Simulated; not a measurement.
C$_{2}$H$_{5}$AlSi: single-point calculation

System: C$_{2}$H$_{5}$AlSi.
Method: RKS r2SCAN-D4/def2-TZVPP.

The geometry comes from this level: PBE0-D4/def2-TZVP.

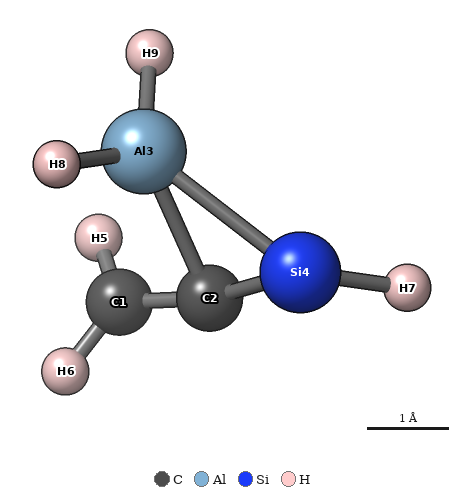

Fig. 1: The structure as given in the input (ball-and-stick view, seen at a tilt; atoms are numbered from 1 in the order of the input). Sticks mark near contacts. Bond lengths as drawn: Al–C 2.15 Å, Al–H 1.58 Å, Al–Si 2.50 Å, C–C 1.33 Å, C–H 1.09 to 1.10 Å, C–Si 1.73 Å and H–Si 1.50 Å.

The input
```yaml
crystal:
  periodic: [false, false, false]
  atoms:
    - {symbol: C, position_ang: [-0.664062, 0.956781, -0.721454]}
    - {symbol: C, position_ang: [0.466112, 0.255738, -0.701441]}
    - {symbol: Al, position_ang: [-0.396123, -0.736383, 0.999627]}
    - {symbol: Si, position_ang: [1.604993, -1.029191, -0.466362]}
    - {symbol: H, position_ang: [-0.963617, 1.579186, 0.130444]}
    - {symbol: H, position_ang: [-1.302728, 1.027941, -1.600677]}
    - {symbol: H, position_ang: [2.921392, -0.316107, -0.541858]}
    - {symbol: H, position_ang: [-1.444037, -1.876667, 0.692067]}
    - {symbol: H, position_ang: [-0.386874, 0.152735, 2.310244]}
basis:
  gaussian: {orbitals: def2-TZVPP}
hamiltonian: {xc: r2scan, dispersion: d4}
```

Machine: 2 threads of Arm Neoverse V1, 23 GiB of memory available, shared host.

Run as:
```bash
dft run in.yaml --threads 2 --pin off --events-out ev --progress --plain --max-ram 4352MiB
```

What the program printed
```
Functional definition: r2SCAN
  name "r2SCAN"
  cite "Furness, Kaplan, Ning, Perdew & Sun, J. Phys. Chem. Lett. 11, 8208 (2020) doi:10.1021/acs.jpclett.0c02405"
  cite "Furness, Kaplan, Ning, Perdew & Sun, J. Phys. Chem. Lett. 11, 9248 (2020) doi:10.1021/acs.jpclett.0c03077"
  parent r2scan
  parameter k0 = 0.174
  parameter k1 = 0.065
  parameter a1 = 4.9479
  exchange = r2scan_x(k0 = k0, k1 = k1, a1 = a1)
  correlation = r2scan_c
1212 factors; their error is unknown
mean field evaluation 1: about -16608.8606 eV, gradient 7.9e1 eV
mean field evaluation 2: about -16482.0360 eV, gradient 1.8e2 eV
mean field evaluation 4: about -16623.8941 eV, gradient 2.2e1 eV
mean field evaluation 8: about -16625.7997 eV, gradient 2.2e-1 eV
mean field evaluation 16: about -16625.7719 eV, gradient 1.3e-3 eV
mean field -16625.77186597 eV, -610.9858467215 hartree, gradient 1.4e-5 eV, S^2 0.000000; 0 other end points of the search recorded, 0 dependent functions left out
reference -16625.77187985 eV, -610.9858472314 hartree; 22, 22 occupied and 194, 194 virtual orbitals, 1212 factors
Total energy: -16625.82289161 eV, -610.9877218791 hartree
```

Key numbers

- outcome: converged
- total energy: −16625.8229 eV
- mean-field energy: −16625.7719 eV
- dispersion energy: −0.0510 eV
- SCF solution under orbital rotations: stable
- wall time: 6.5 s (CPU time 12 s)
- peak memory: 0.27 GiB
